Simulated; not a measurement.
**SiC: density, localisation and related maps**

The calculation's input:

```
crystal:
  lattice:
    - [3.095, 0.0, 0.0]
    - [-1.5475, 2.6803486247, 0.0]
    - [0.0, 0.0, 15.17]
  atoms:
    - { symbol: Si, position: [0.6666666667, 0.3333333333, 0.4583] }
    - { symbol: Si, position: [0.3333333333, 0.6666666667, 0.9583] }
    - { symbol: Si, position: [0.6666666667, 0.3333333333, 0.7917] }
    - { symbol: Si, position: [0.3333333333, 0.6666666667, 0.2917] }
    - { symbol: Si, position: [0.0, 0.0, 0.625] }
    - { symbol: Si, position: [0.0, 0.0, 0.125] }
    - { symbol: C, position: [0.6666666667, 0.3333333333, 0.3333] }
    - { symbol: C, position: [0.3333333333, 0.6666666667, 0.8333] }
    - { symbol: C, position: [0.6666666667, 0.3333333333, 0.6667] }
    - { symbol: C, position: [0.3333333333, 0.6666666667, 0.1667] }
    - { symbol: C, position: [0.0, 0.0, 0.5] }
    - { symbol: C, position: [0.0, 0.0, 0.0] }
hamiltonian:
  xc: pbe
  pseudopotentials: { kind: paw, core: small }
kpoints:
  mp_grid: { grid: [10, 10, 2] }
scf:
  occupations: { method: fermi_dirac, width: 0.05 }
output:
  forces: true
  stress: true
  eigenvalues: true
  write_density: true
  write_potential: true
  elf: true
  volumetric_format: npy
```

Launched as:

```sh
dft run input.yaml --threads 2 --pin off --max-ram 5120MiB --backend cpu --events-out ev --progress --plain --runs-dir out
```

Below, planes, directions and counts refer to the conventional cell (a = 3.09 Å, b = 3.09 Å, c = 15.17 Å, α = 90.00°, β = 90.00°, γ = 120.00°).

Space group P6₃mc.

Computed with Kohn-Sham DFT of a periodic cell, PBE, built-in PAW small core.

The density is the valence pseudo-density of a PAW calculation; it isn't the true density close to the nuclei.

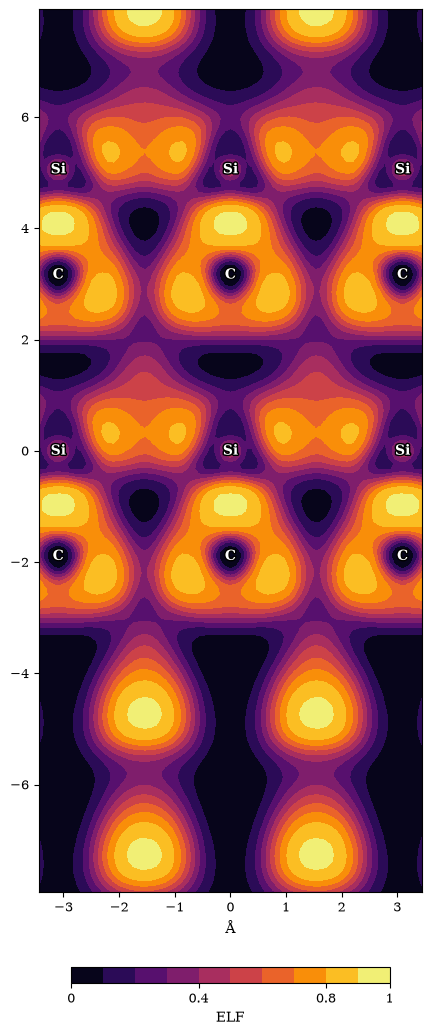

Figure 1. ELF on the (100) plane of the conventional cell.

Q: What does the map show?

A: The plane passes through Si and C nuclei.
Atoms just off the plane (Si, 0.9 Å away and C, 0.9 Å away) can leave unmarked features too.
Si–C (1.90 Å): the ELF peaks at about 0.95 between the atoms; localised, covalent bonding.

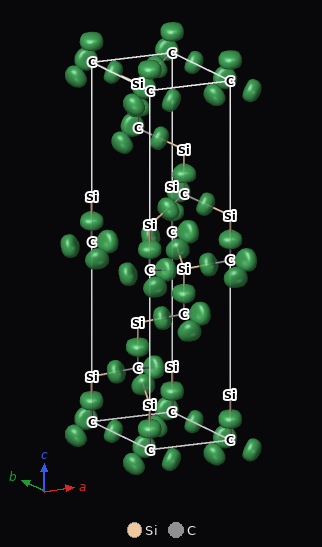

Figure 2. Isosurface of the electron localisation function at 0.85 (green), seen at an oblique angle. Core shells and regions of very low density are left out. Sticks mark near contacts.

Q: What do the ELF domains correspond to?

A: At this value the surface marks out 24 regions between bonded C–Si atoms (shared pairs), counted in one cell of 12 atoms. Regions shared between cells count once.

Q: Does the calculation give a band gap?

A: It is gapped, with a Kohn–Sham gap of 2.0 eV on the k-point mesh (the band edges may lie off the mesh, which would make the gap smaller).

Timing: the PBE single point behind this (12 atoms in its input) took 7.8 s (wall time) on 2 threads of Arm Neoverse V1, with a peak memory of 0.4 GiB. The host was shared, so the time is rough. The program was a development build.
